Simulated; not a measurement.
# RbScF4 (Cmcm):O_F, thermodynamic levels from a 24-atom cell

Aim: at which Fermi levels does O_F in RbScF4 (Cmcm) change its charge? The model is a cell of 24 host atoms with 1 F taken out and 1 O put in.

Main program and level: unnamed code; place-levels on r2SCAN runs: charge-transition levels and formation energies with image-charge correction and potential alignment at the atomic sites.

### Step 1. Set-up

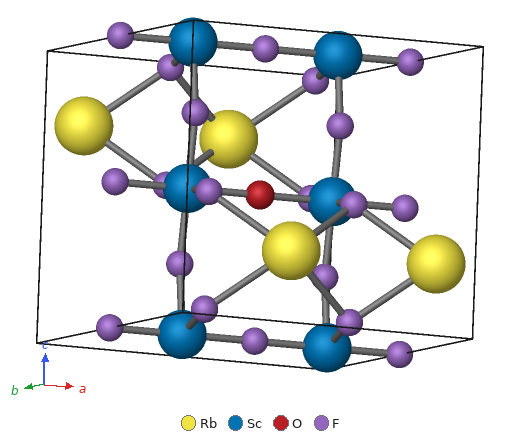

The starting structure, seen from a free direction (rubidium yellow, scandium blue, oxygen red, fluorine purple). Some periodic images of atoms are drawn too.

The cell holds 24 atoms: 4 Rb, 4 Sc, 1 O and 15 F. Cell: a = 8.192 Å, b = 6.812 Å, c = 7.992 Å, α = 90.0°, β = 90.0°, γ = 107.5°. It derives from RbScF4 (space group Cmcm). Nearest the centre at fractional (0.250, 0.000, 0.500): O5 at 0.00 Å, Sc3 at 2.05 Å, Sc15 at 2.05 Å, F9 at 2.84 Å, F10 at 2.84 Å, F22 at 2.84 Å, F21 at 2.84 Å, F11 at 2.90 Å.

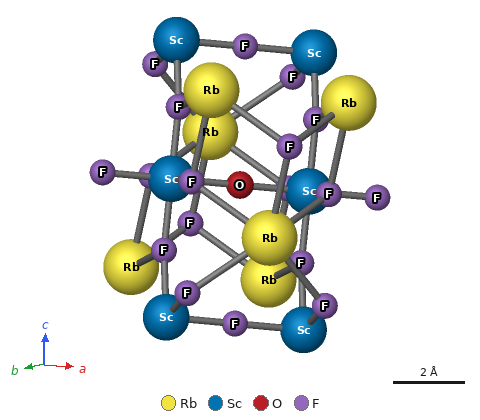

The atoms within 5 Å of the centre.

Coordinates:

```xyz
24
Lattice="-8.1916 0.0000 0.0000 2.0479 -6.4971 0.0000 0.0000 0.0000 7.9925" Properties=species:S:1:pos:R:3 pbc="T T T"
Rb   -2.0479   -2.9983    5.9944
Rb    0.0000   -3.4989    1.9981
Sc    0.0000    0.0000    3.9962
Sc    0.0000    0.0000    0.0000
O    -2.0479    0.0000    3.9962
F    -2.0479    0.0000    0.0000
F    -2.0479   -4.5647    0.3884
F     0.0000   -1.9324    7.6041
F     0.0000   -1.9324    4.3846
F    -2.0479   -4.5647    3.6079
F    -2.0479   -6.0510    5.9944
F     0.0000   -0.4462    1.9981
Rb   -6.1437   -2.9983    5.9944
Rb   -4.0958   -3.4989    1.9981
Sc   -4.0958    0.0000    3.9962
Sc   -4.0958    0.0000    0.0000
F    -6.1437    0.0000    3.9962
F    -6.1437    0.0000    0.0000
F    -6.1437   -4.5647    0.3884
F    -4.0958   -1.9324    7.6041
F    -4.0958   -1.9324    4.3846
F    -6.1437   -4.5647    3.6079
F    -6.1437   -6.0510    5.9944
F    -4.0958   -0.4462    1.9981
```

Screening for the image-charge correction: ε∞ = (2.16, 2.20, 2.18), ε0 = (7.38, 6.94, 7.66), computed on the host (DFPT, PBEsol).

The cell's shortest repeat is 6.8 Å.

### Step 2. The runs of each charge state

A transition level is the Fermi level at which two charge states cost the same, so each charge needs its own total energy, at its own relaxed structure.

Random displacements of about 0.03 Å break the site symmetry at the start, so that the relaxation can reach a distorted minimum if there is one. Forces are taken at the zone centre alone. The cell holds 1 electron more than the neutral one, with a uniform background that keeps it neutral on the whole.

One state's input; the others differ in charge, spin, start and seed, and in occupations where the table says so.

Input file qm1.relax/input.yaml:

```yaml
crystal:
  lattice:
    - [-4.09580862, 0.0, 0.0]
    - [2.04790431, -6.49714736, 0.0]
    - [0.0, 0.0, 7.99248077]
  atoms:
    - { symbol: Rb, position: [0.73073853, 0.46147705, 0.75] }
    - { symbol: Rb, position: [0.26926147, 0.53852295, 0.25] }
    - { symbol: Sc, position: [0.0, 0.0, 0.5] }
    - { symbol: Sc, position: [0.0, 0.0, 0.0] }
    - { symbol: F, position: [0.5, 0.0, 0.5] }
    - { symbol: F, position: [0.5, 0.0, 0.0] }
    - { symbol: F, position: [0.85128607, 0.70257215, 0.04859445] }
    - { symbol: F, position: [0.14871393, 0.29742785, 0.95140555] }
    - { symbol: F, position: [0.14871393, 0.29742785, 0.54859445] }
    - { symbol: F, position: [0.85128607, 0.70257215, 0.45140555] }
    - { symbol: F, position: [0.96566429, 0.93132859, 0.75] }
    - { symbol: F, position: [0.03433571, 0.06867141, 0.25] }
  supercell: [2, 1, 1]
  defects: [{ substitution: { at: 4, symbol: O } }]
total_charge: -1
basis:
  ecutwfc: 500
  xc_grid: 2
hamiltonian:
  xc: r2scan
kpoints:
  mp_grid: { grid: [1, 1, 1] }
scf:
  occupations: { method: fixed }
  max_iter: 60
output:
  forces: true
  charged_corrections: { epsilon: [2.16, 2.2, 2.18], static_epsilon: [7.38, 6.94, 7.66] }
relax:
  f_tol: 0.02
  max_steps: 80
  random_displacement: { amplitude: 0.03, seed: 5840 }
checkpoint:
  write: "../qm1.relax.run"
  compress: false
  write_wavefunctions: true
  write_every: 100000
```

Started as:

```console
> dft run input.yaml --threads 2 --pin off --max-ram 3768MiB --backend cpu --events-out ev --progress --plain --runs-dir out
```

Defect states can disperse in a cell of this size, so the energy is taken again at a 2×2×2 shifted mesh, on the relaxed structure.

The run of this state that the levels use, under r2SCAN:

Input file qm1.point/input.yaml:

```yaml
crystal:
  checkpoint: "../qm1.relax.run"
  host: checkpoint
total_charge: -1
basis:
  ecutwfc: 500
  xc_grid: 2
hamiltonian:
  xc: r2scan
kpoints:
  mp_grid: { grid: [2, 2, 2], shift: [0.5, 0.5, 0.5] }
scf:
  occupations: { method: fermi_dirac, width: 0.01 }
  max_iter: 60
output:
  forces: true
  eigenvalues: true
  charged_corrections:
    epsilon: [2.16, 2.2, 2.18]
    static_epsilon: [7.38, 6.94, 7.66]
    defect_position: [0.25, 0.0, 0.5]
  eigenstates: { localisation: true }
  populations: true
  band_densities: [{ bands: [v1, v1] }, { bands: [c1, c1] }]
  write_density: true
  write_potential: true
  volumetric_format: npy
  elf: true
checkpoint:
  read: "../qm1.relax.run"
  write: "../qm1.point.run"
  compress: false
  write_wavefunctions: false
  write_every: 100000
```

Relaxations under r2SCAN at the zone centre alone; times on 2 threads of Arm Neoverse V2, shared host:

```
charge  moment (μB)  occupations    outcome  steps  largest displacement against the far atoms (Å)     time
    −1            0        fixed  converged      7                                            0.13     35 s
     0            1        fixed  converged     17                                            0.35  3.3 min
```

Single points under r2SCAN at a 2×2×2 shifted mesh; times on 2 threads of Arm Neoverse V2, shared host:

| charge | moment (μB) | occupations | outcome | time |
| --- | --- | --- | --- | --- |
| −1 | 0 | fermi-dirac | converged | 33 s |
| 0 | 1 | fermi-dirac | converged | 77 s |

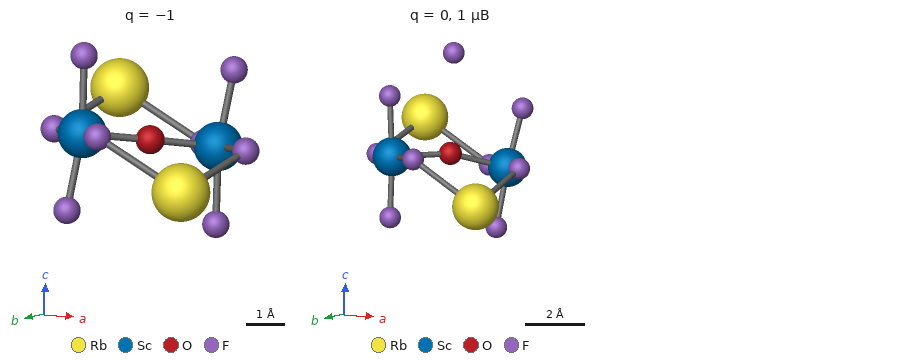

The structures near the centre after relaxation with r2SCAN, by charge. Bonds to atoms that aren't drawn are left out.

Distances (Å) from O5 to the nearest atoms after relaxation with r2SCAN:

| charge | moment (μB) | 1. | 2. | 3. | 4. | 5. | 6. |
| --- | --- | --- | --- | --- | --- | --- | --- |
| −1 | 0 | Sc 1.92 | Sc 1.92 | F 2.90 | F 2.91 | F 2.91 | F 2.91 |
| 0 | 1 | Sc 2.09 | Sc 2.09 | F 2.74 | F 2.77 | F 2.81 | F 2.84 |

### Step 3. Placing the levels, r2SCAN

A charged cell interacts with its images and the background, and its potential has another zero than the host's. place-levels removes the first by a point-charge model, screened by the static dielectric constant since the ions have relaxed around the charge, and the second by comparing potentials at atoms far from the defect.

The host is a run of the defect-free crystal in the same cutoffs, grids and k-points, so that basis and sampling errors cancel in part in the differences. The host is run in a cell of 12 atoms on a matching mesh. Its band edges are searched through the zone by a band path, so the gap is smaller than, or equal to, that on the mesh. Chemical potentials are energies per atom of F (F2 molecule) and O (O2 molecule), run with the same functional and cutoff.

Input file levels.point.yaml:

```yaml
host:
  run: host.point.run
states: [qm1.point.run, q0_M1.point.run]
geometry_from:
  qm1.point.run: qm1.relax.run
  q0_M1.point.run: q0_M1.relax.run
  host.point.run: host.relax.run
chemical_potentials:
  F:
    energy: -806.855705
    dataset: <sha256 of the dataset>
  O:
    energy: -565.983079
    dataset: "<sha256 of the dataset>"
```

Started as:

```console
> dft place-levels levels.point.yaml -- --threads 2 --pin off --max-ram 3768MiB
```

Numbers of over 12 decimals in the logs are rounded to 6 here.

What it wrote:

```text
(0/-1) 2.702 eV above the valence edge, 4.062 eV under the conduction edge
formation energy of charge 0: +3.921 eV with the Fermi level at the valence edge
formation energy of charge -1: +6.624 eV with the Fermi level at the valence edge
  edges by r2scan, gap 6.764 eV; the host is sampled to repeats of 17.88 Å
  the defect's cells are sampled to repeats of 17.88 Å, like sampling
  charge 0: +0.000 eV for its dipole among its images, +0.000 omitted
  charge -1: -34429.6917 eV with its correction of +0.163 eV, at epsilon [7.38, 6.94, 7.66], aligned at sites: +0.2074 eV, mean over 13 atomic sites at or beyond 3.41 Å from the defect at [0.2500, 0.0000, 0.5000], with +0.184975 for the charge's moments and [...]
  of states[1] (q0_M1.point.run): its alignment with the host at atomic sites is doubtful: the mean over the far sites moves by +0.0564 eV from their farther parts to their nearer, more than 0.05 eV. [...]
  of states[0] (qm1.point.run): how wide its charge is, is not read beside other atoms or cores, and a band state would take no correction. [...]
```

Elapsed: 0.11 s, on 2 threads of Arm Neoverse V2, shared host.

Levels between the charges placed, in eV above the valence top:

```csv
,gap (eV),(0/−1)
r2SCAN,6.76,2.70
```

Corrections by state:

```csv
charge,moment (μB),image terms and alignment (eV),band filling (eV),ε used,"over the lowest of its charge, as the program ranks them, band filling apart (eV)"
0,1.0,0.000,-,-,0.000
−1,0.0,0.163,-,"principal values (6.94, 7.38, 7.66)",0.000
```

From the program's caveats on the states, each cut to its opening words:

- charge 0 (1 μB): its alignment with the host at atomic sites is doubtful: the mean over the far sites moves by +0.0564 eV from their farther parts to their nearer, more than [...]
- charge 0 (1 μB): its displacements don't fall off away from the defect: farther atoms stand 0.071 Å off the host's places
- charge 0 (1 μB): flagged: stability check not made
- charge −1: how wide its charge is, is not read beside other atoms or cores, and a band state would take no correction
- charge −1: its alignment with the host at atomic sites is doubtful: the mean over the far sites moves by +0.4257 eV from their farther parts to their nearer, more than [...]
- charge −1: the far atoms show a dipole or second moment of the defect's charge, for which the correction takes or leaves out 0.185 eV: further moments aren't read, and [...]
- charge −1: its displacements don't fall off away from the defect: farther atoms stand 0.024 Å off the host's places

Chemical potentials of the elements' reference phases, run alike. Formation energies (elemental references), with the Fermi level at the valence top and at the conduction bottom (gap 6.76 eV):

| charge | at valence top (eV) | at conduction bottom (eV) | correction included (eV) |
| --- | --- | --- | --- |
| 0 | 3.92 | 3.92 | 0.00 |
| −1 | 6.62 | -0.14 | 0.16 |

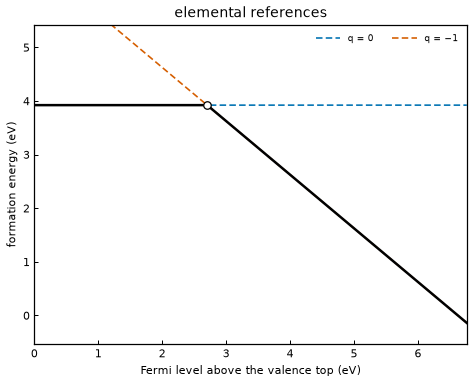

Formation energy against Fermi level; the thick line follows the lowest charge state and circles mark the transition levels.

The charge transition levels (eV, zero at the valence-band top of the host):

|  | conduction bottom | valence top |
| --- | --- | --- |
| O_F | 6.76 | 0.00 |

```
      level  energy (eV)
O_F  (0/−1)         2.70
```

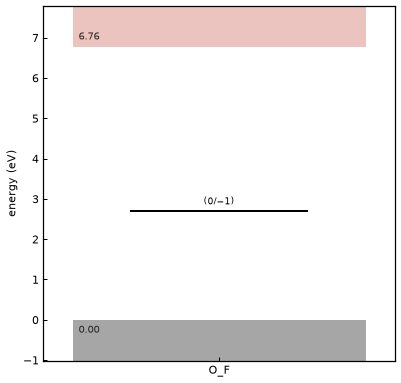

Charge transition levels. Shaded: valence and conduction bands.

### Step 4. Effect of the sampling

The relaxations' own energies give the levels at their sampling, for comparison.

levels.relax_mesh.yaml is levels.point.yaml with these lines changed:

```diff
-  run: host.point.run
-states: [qm1.point.run, q0_M1.point.run]
-geometry_from:
-  qm1.point.run: qm1.relax.run
-  q0_M1.point.run: q0_M1.relax.run
-  host.point.run: host.relax.run
+  run: host.relax.run
+states: [qm1.relax.run, q0_M1.relax.run]
```

Started as:

```console
> dft place-levels levels.relax_mesh.yaml -- --threads 2 --pin off --max-ram 3768MiB
```

What it wrote:

```text
(0/-1) 2.722 eV above the valence edge, 3.991 eV under the conduction edge
formation energy of charge 0: +3.915 eV with the Fermi level at the valence edge
formation energy of charge -1: +6.637 eV with the Fermi level at the valence edge
  edges by r2scan, gap 6.713 eV; the host is sampled to repeats of 6.81 Å
[... the lines on each state left out ...]
```

The job ended after 0.06 s (2 threads of Arm Neoverse V2, shared host).

Levels between neighbouring charges, in eV above the valence top:

```
                       gap (eV)  (0/−1)
the zone centre alone      6.71    2.72
 a 2×2×2 shifted mesh      6.76    2.70
```

Going from the zone centre alone to a 2×2×2 shifted mesh moves the levels that carry no band-filling term by up to 0.02 eV and formation energies against the elements by up to 0.01 eV.

### Step 5. Results

```yaml
gap_of_the_host: 6.76 eV (r2SCAN)
level_0_minus_1: 2.70 eV above the valence top
lowest_of_the_charges_placed_just_above_the_valence_top_0p02_ev: 0
lowest_of_the_charges_placed_just_below_the_conduction_bottom_0p02_ev: −1
lowest_formation_energy_at_mid_gap_of_the_charges_run_elemental_references: 3.24 eV
```

In words: Of the charges placed (−1 and 0), the lowest changes at 2.70 eV (0/−1) above the valence top, in a gap of 6.76 eV. Charges above 0 and below −1 were not placed, so these runs say nothing of levels that involve them. States placed: 0 at 1 μB; −1 at 0 μB. Other spin states or structures, where not listed, weren't placed. O is taken at its element; compounds, which aren't counted here, bound the chemical potentials and would shift these formation energies. Going from the zone centre alone to a 2×2×2 shifted mesh moves the levels that carry no band-filling term by up to 0.02 eV and formation energies against the elements by up to 0.01 eV. The program doubts the alignment of potentials for at least one state, a sign that the cell is small. Keep in mind: the images are only 6.8 Å apart; r2SCAN makes the gap too small and tends to spread out bound carriers; where a gas molecule sets a chemical potential or the host's formation energy, its binding is uncorrected; force components of up to 0.19 eV/Å remain in a run at the final settings.

[Logs are printed without paths, hosts, clocks, repeated set-up lines and the standing remarks that a program may print on its own settings, such as how far it seeks lower states.]

[Hosts, paths, dates, database ids (printed as entryN), source tags and the programs' standing remarks are cut or masked in the printed files.]

[Where a table of states has a column of steps, it counts the stored structures, which are thinned; the runs took as many ionic steps or more.]

[A defect's name tells the site on which it was built; relaxed atoms can leave that site.]

[For some hosts the program warned that the k-mesh of the response run may be too coarse for force constants and the static dielectric constant; such warnings are not shown here.]
